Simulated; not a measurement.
# Structure of Sr₁₂Al₁₄O₃₃

Sr₁₂Al₁₄O₃₃, tetragonal, space group I4̄ (No. 82); a = 12.332 Å and c = 12.246 Å. Cell and atoms were relaxed with PBEsol.

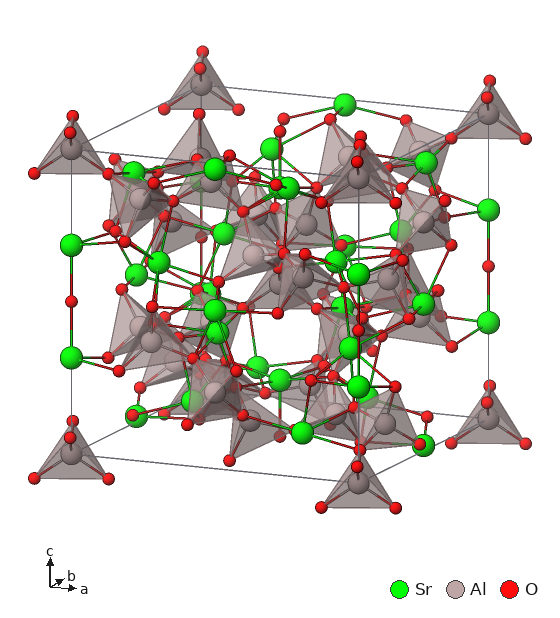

The Al atoms sit inside the shaded polyhedra. The frame is the conventional cell. Atoms beyond the cell are drawn where they complete the neighbours of those inside.

Of the 24 Sr atoms in the cell, 4 have five O neighbours, one at 2.26 Å and four at 2.54–2.58 Å, at the corners of a distorted square pyramid. The other 20 have six O neighbours, 2.41–2.63 Å away. Each Al has four O neighbours, 1.73–1.79 Å away, at the corners of a distorted tetrahedron. The AlO₄ tetrahedra share corners with one another. Taken together, the bonds run through the whole crystal in three dimensions.

The conventional cell holds 2 formula units in 1862.3 Å³, which makes a density of 3.49 g/cm³. Whether Sr₁₂Al₁₄O₃₃ takes this structure at room conditions isn't tested here.

Cost of the run (cell relaxation, PBEsol, Sr12Al14O33, 59 atoms, k-mesh 3×3×3, cutoff 420 eV): 6.7 min of wall time on 4 threads of Arm Neoverse V2, shared host.
